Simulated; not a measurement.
Single-point calculation of BeZn2S2O

The run: single-point calculation of BeZn2S2O (P4mm, 12 atoms in the cell). Method and program: DFT PBE, scalar-relativistic, plane waves, PAW, no spin polarisation.

The structure was made by a generator, so it may or may not be a known phase.

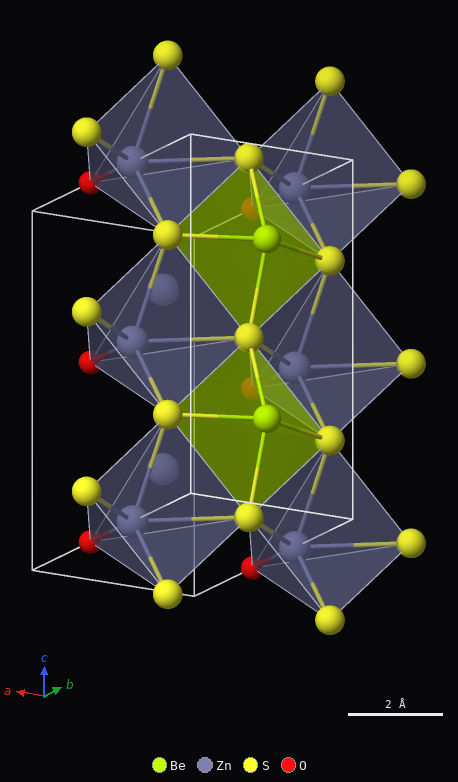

*The input geometry (polyhedral view of the cell of the calculation, seen at an oblique angle; polyhedra are completed across the faces of the cell).*

Input:
```yaml
crystal:
  lattice:
    - [-4.0091830178, 0.0, 0.0]
    - [0.0, 0.0, -6.8265021691]
    - [0.0, -8.0183660356, 0.0]
  atoms:
    - { symbol: Be, position: [0.5, 0.970176887, 0.75] }
    - { symbol: Be, position: [0.5, 0.970176887, 0.25] }
    - { symbol: Zn, position: [1.0, 0.6357894409, 0.0] }
    - { symbol: Zn, position: [1.0, 0.6357894409, 0.5] }
    - { symbol: Zn, position: [0.5, 0.3141670855, 0.75] }
    - { symbol: Zn, position: [0.5, 0.3141670855, 0.25] }
    - { symbol: S, position: [0.5, 0.8558177974, 1.0] }
    - { symbol: S, position: [0.5, 0.8558177974, 0.5] }
    - { symbol: S, position: [1.0, 0.8558177974, 0.75] }
    - { symbol: S, position: [1.0, 0.8558177974, 0.25] }
    - { symbol: O, position: [1.0, 0.3682310217, 1.0] }
    - { symbol: O, position: [1.0, 0.3682310217, 0.5] }
basis:
  ecutwfc: 420
kpoints:
  mp_grid: { grid: [6, 4, 4] }
hamiltonian:
  xc: pbe
scf:
  occupations: { method: gaussian, width: 0.2 }
  lower_state_search: "off"
output:
  forces: true
  stress: true
  eigenvalues: true
```

Run on 1 thread of Intel Xeon @ 2.70GHz, 189 GiB of memory available, shared host.

Launch command:
```bash
dft run input.yaml --threads 1 --pin off --max-ram 2560MiB --backend cpu --events-out ev --progress --plain --runs-dir out
```

Output:
```
Engine: dft, x86_64-unknown-linux-gnu
Pseudopotentials: kind: paw
Pseudopotential: Be, paw, valence charge 2, recommended cutoff 420 eV (normal), Be.paw
Pseudopotential: Zn, paw, valence charge 12, recommended cutoff 420 eV (normal), Zn.paw
Pseudopotential: S, paw, valence charge 6, recommended cutoff 420 eV (normal), S.paw
Pseudopotential: O, paw, valence charge 6, recommended cutoff 420 eV (normal), O.paw
Functional definition: PBE
  parameter kappa = 0.804
  parameter beta = 0.06672455060314922
  exchange = pbe_x(kappa = kappa, mu = beta*pi^2/3)
  correlation = pbe_c(beta = beta)
Crystal: 12 atoms, lattice volume = 219.452 Å³
Basis set: ecut = 420 eV, 4293 PW (Γ), exchange–correlation on 54×96×108 points (8 copies of the dense FFT grid, shifted against one another)
Bands: 56, of which v1, the nominal top of the filled ones, is band 44 counted from 1 (43 counted from 0)
Symmetry: 8 space group operations
Space group: P4mm (ITA 99), of the structure as read, at distance tolerance 6.0e-5 Å
k-points: 36 of 96 (time reversal used)
Non-local potential: Be, projectors of the file, l = 0: 2, l = 1: 2, l = 2: 1
Non-local potential: Zn, projectors of the file, l = 0: 2, l = 1: 2, l = 2: 3, l = 3: 1
Non-local potential: S, projectors of the file, l = 0: 2, l = 1: 2, l = 2: 2
Non-local potential: O, projectors of the file, l = 0: 2, l = 1: 2, l = 2: 1
PAW form: soft (Blöchl's): semilocal exchange-correlation on the pseudo side does not see the compensation charge
PAW one-centre angular grid: Be, 110 points (default); XC on 64 Gauss nodes
PAW one-centre angular grid: Zn, 590 points (default); XC on 64 Gauss nodes
PAW one-centre angular grid: S, 110 points (default); XC on 64 Gauss nodes
PAW one-centre angular grid: O, 110 points (default); XC on 64 Gauss nodes
Initial density: superposition of atomic densities (neutral atoms: chi_scale 0, normalization atom), corrected by the library's trained network
Initial wavefunctions: pseudopotential atomic-orbital guess
Functional: x = pbe(κ = 0.804, μ = 0.2195149727645171), c = pbe(β = 0.06672455060314922)
SCF iter   1: F=—  HF=-18200.220738 eV  |F-HF|=—  |Δ(HF+E_count)|=         —  Δρ=9.65e-3  dr2=4.61e-1  ethr=1.77e-3  ⟨swp⟩=9.6  Hψ=9666  notcnv=0
preconditioner: auto → LDOS  [metal: Δε(μ)=0.018 eV  Ē_g=9.593 eV  σ=0.200 eV  W_gap=0.05  n_scr=42 (ndim 8)  ℏωp=23.5 eV  f_vac=0.026  D(μ)=6.10/eV (n_scr^D=42)  β→1.0]
SCF iter   2: F=—  HF=-18200.187285 eV  |F-HF|=—  |Δ(HF+E_count)|=   3.35e-2  Δρ=4.33e-3  dr2=6.96e-2  ethr=5.24e-4  ⟨swp⟩=2.2  Hψ=3710  notcnv=0  defer=1
SCF iter   3: F=—  HF=-18200.182652 eV  |F-HF|=—  |Δ(HF+E_count)|=   4.63e-3  Δρ=3.64e-3  dr2=3.20e-2  ethr=7.91e-5  ⟨swp⟩=2.0  Hψ=3189  notcnv=0  defer=1
SCF iter   4: F=—  HF=-18200.175116 eV  |F-HF|=—  |Δ(HF+E_count)|=   7.54e-3  Δρ=1.35e-3  dr2=5.31e-3  ethr=3.63e-5  ⟨swp⟩=2.0  Hψ=3106  notcnv=0  defer=1
SCF iter   5: F=—  HF=-18200.174838 eV  |F-HF|=—  |Δ(HF+E_count)|=   2.79e-4  Δρ=6.18e-4  dr2=1.69e-3  ethr=6.04e-6  ⟨swp⟩=2.8  Hψ=3192  notcnv=0  defer=1
SCF iter   6: F=—  HF=-18200.174637 eV  |F-HF|=—  |Δ(HF+E_count)|=   2.01e-4  Δρ=2.97e-4  dr2=2.44e-4  ethr=1.93e-6  ⟨swp⟩=2.0  Hψ=2746  notcnv=0  defer=1
SCF iter   7: F=—  HF=-18200.174590 eV  |F-HF|=—  |Δ(HF+E_count)|=   4.68e-5  Δρ=1.24e-4  dr2=5.11e-5  ethr=2.78e-7  ⟨swp⟩=2.0  Hψ=3007  notcnv=0  defer=1
SCF iter   8: F=—  HF=-18200.174990 eV  |F-HF|=—  |Δ(HF+E_count)|=   4.00e-4  Δρ=3.86e-5  dr2=2.97e-6  ethr=5.81e-8  ⟨swp⟩=2.0  Hψ=3041  notcnv=0  defer=1
SCF iter   9: F=—  HF=-18200.174992 eV  |F-HF|=—  |Δ(HF+E_count)|=   2.02e-6  Δρ=1.03e-5  dr2=1.79e-7  ethr=3.38e-9  ⟨swp⟩=2.5  Hψ=3411  notcnv=0  defer=1
SCF iter  10: F=-18200.174992 eV  HF=-18200.174992 eV  |F-HF|=3.59e-9  |Δ(HF+E_count)|=   1.47e-7  Δρ=2.36e-6  dr2=1.20e-8  ethr=1.14e-10  ⟨swp⟩=11.0  Hψ=9105  notcnv=0
SCF 1 converged in 10 iterations: F = -18200.174992 eV  dr2 = 1.20e-8
  greatest PAW one-centre occupation: 0.989 electrons in one spin orbital (limit 2), on the Zn atom at site 5 (counted from 0), in its partial waves of l = 2
```

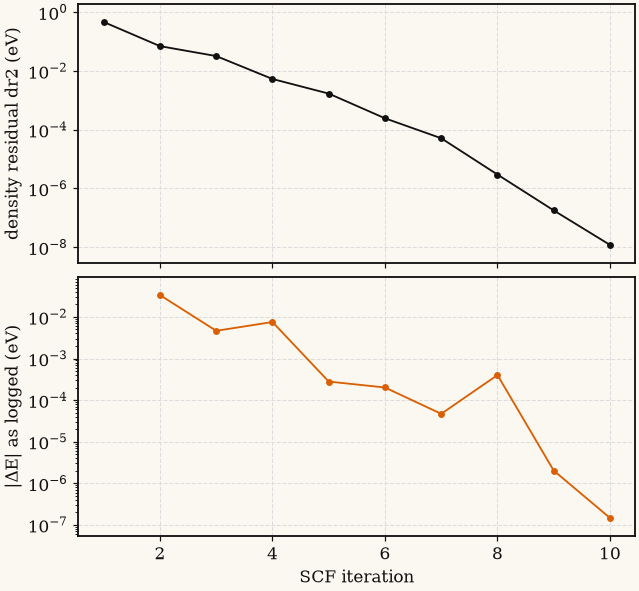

*Convergence of the self-consistent field: density residual dr2 and size of the energy change against the SCF iteration.*

The residual falls at every step.

```
SCF converged after 10 iterations
Free energy (F): -18200.174992 eV
Harris-Foulkes:  -18200.174992 eV  (|F-HF|=3.59e-9)
Internal energy: -18200.050023 eV  (E = F + TS)
E sigma→0 (E₀):  -18200.112508 eV
Entropy (-TS):   -0.124968 eV (-10.414 meV/atom)
Fermi energy:    4.800395 eV
--- Per-component energies (eV) ---
  E_band       = -100.111552
  E_kinetic    = 1325.287479
  E_local      = -9539.697787  (includes V_loc(G=0)·N_el)
  E_nonlocal   = 2679.548119
  E_hartree    = 3945.234089
  E_xc         = -1114.701486
  E_vxc        = -774.122744  (∫ρ·V_xc dr)
  E_paw        = -10146.920564  (= ΣΔE_a)
  E_vpaw       = -1681.595030  (= ΣTr[D̂ρ^β])
  E_aug_tail   = 0.003207  (compensation charges beyond the density's cutoff)
  E_ewald      = -5348.803080
  E_smearing   = -0.124968  (= −TS)
  E_closure    = -0.000000  (closes the sum)
  Σ components = -18200.174992   (vs F -18200.174992, Δ=0.00e0)
--- Forces (eV/Å), atoms counted from 1 ---
  atom   1  Be     0.00000000     0.00000000     0.03083051
  atom   2  Be     0.00000000     0.00000000     0.03083051
  atom   3  Zn     0.00000000     0.00000000    -0.06580434
  atom   4  Zn     0.00000000     0.00000000    -0.06580434
  atom   5  Zn    -0.00000000     0.00000000    -0.01596696
  atom   6  Zn    -0.00000000     0.00000000    -0.01596696
  atom   7  S     -0.00000000     0.00000000    -0.00299610
  atom   8  S     -0.00000000     0.00000000    -0.00299610
  atom   9  S     -0.00000000    -0.00000000     0.03309081
  atom  10  S     -0.00000000    -0.00000000     0.03309081
  atom  11  O      0.00000000     0.00000000     0.02083918
  atom  12  O      0.00000000     0.00000000     0.02083918
  max |Σ_I F_I| component: 1.38e-5 eV/Å
--- Stress (GPa, compression-positive) ---
        0.089069       0.000000       0.000000
        0.000000       0.131821       0.000000
        0.000000       0.000000      -0.025360
  P = ⅓ Tr σ = 0.0652 GPa (0.652 kbar)
--- Band table (eV; the first three rows and the last of 36) ---
  k-point 0: bands = ["-11.6381", "-11.5850", "-10.1492", "-8.6061", "-8.5812", "-6.1458", "-1.9909", "-1.9901", "-1.7888", "-1.7577", "-1.7126", "-1.6118", "-1.5877", "-1.5357", "-1.5312", "-1.4960", "-1.3746", "-1.3648", "-1.2613", "-1.2098", "-1.2079", "-1.2076", "-1.1253", "-1.1051", "-1.0851", "-1.0543", "-0.8976", "-0.3078", "-0.3058", "0.3989", "0.7053", "0.8328", "1.3644", "1.7388", "2.1213", "2.2700", "2.4214", "3.1455", "3.2536", "3.5027", "3.5029", "3.9225", "4.0096", "4.8840", "4.8870", "5.3820", "5.9828", "7.5333", "7.8730", "7.9054", "9.7322", "9.7323", "9.9421", "10.2603", "11.1179", "11.2222"]
  k-point 1: bands = ["-11.6302", "-11.5926", "-10.0471", "-9.2502", "-7.8253", "-6.4026", "-1.9612", "-1.9328", "-1.8205", "-1.7764", "-1.6898", "-1.6048", "-1.5705", "-1.5445", "-1.5236", "-1.5075", "-1.3769", "-1.3659", "-1.2586", "-1.2235", "-1.2089", "-1.2074", "-1.1204", "-1.0997", "-1.0913", "-1.0643", "-0.8423", "-0.2211", "-0.1478", "-0.1277", "0.4300", "0.8336", "1.6454", "1.7641", "2.2660", "2.5573", "2.8037", "3.0557", "3.2934", "3.4995", "3.5039", "3.9086", "3.9224", "4.5410", "4.6365", "5.0798", "6.3514", "7.5841", "7.8074", "8.1758", "9.3964", "9.8348", "9.8889", "10.1550", "10.7304", "11.1477"]
  k-point 2: bands = ["-11.6112", "-11.6112", "-9.7436", "-9.7436", "-7.0398", "-7.0398", "-1.8917", "-1.8917", "-1.8354", "-1.8354", "-1.6355", "-1.6355", "-1.5366", "-1.5366", "-1.5321", "-1.5321", "-1.3724", "-1.3724", "-1.2468", "-1.2468", "-1.2074", "-1.2074", "-1.1064", "-1.1064", "-1.0843", "-1.0843", "-0.6086", "-0.6086", "0.0361", "0.0361", "0.2706", "0.2706", "1.9778", "1.9778", "2.5635", "2.5635", "3.1592", "3.1592", "3.2761", "3.2761", "3.7765", "3.7765", "3.9915", "3.9915", "4.5672", "4.5672", "7.2221", "7.2221", "7.9221", "7.9221", "9.4099", "9.4099", "10.1810", "10.1810", "10.7470", "10.7470"]
  k-point 35: bands = ["-11.5671", "-11.5671", "-8.4144", "-8.4144", "-8.4095", "-8.4095", "-2.0940", "-2.0940", "-1.9896", "-1.9896", "-1.6506", "-1.6506", "-1.5684", "-1.5684", "-1.5196", "-1.5196", "-1.3915", "-1.3915", "-1.2307", "-1.2307", "-1.2039", "-1.2039", "-1.1127", "-1.1127", "-1.0795", "-1.0795", "-1.0680", "-1.0680", "-0.7058", "-0.7058", "0.7997", "0.7997", "1.3243", "1.3243", "2.7293", "2.7293", "2.9968", "2.9968", "3.5336", "3.5336", "4.1265", "4.1265", "4.3895", "4.3895", "5.1455", "5.1455", "7.2974", "7.2974", "8.2574", "8.2574", "9.5996", "9.5996", "9.8368", "9.8368", "10.6077", "10.6077"]
```

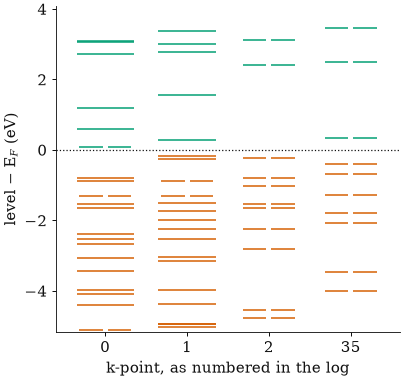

*Kohn–Sham levels near the Fermi level (dotted) at the few k-points that the log prints; levels within 0.02 eV of each other stand side by side.*

The system is metallic on the full mesh.

Key numbers:

```json
{"quantity": "outcome", "value": "converged"}
{"quantity": "space group (tolerance 0.01 Å)", "value": "P4mm (99)"}
{"quantity": "electrons treated", "value": "88"}
{"quantity": "free energy", "value": "−18200.1750 eV"}
{"quantity": "Fermi energy", "value": "4.800 eV"}
{"quantity": "gap on the k-point mesh", "value": "none (metallic)"}
{"quantity": "pressure", "value": "0.07 GPa"}
{"quantity": "largest force (length of the vector)", "value": "0.066 eV/Å"}
{"quantity": "wall time", "value": "48 s"}
{"quantity": "peak memory", "value": "0.63 GiB"}
```
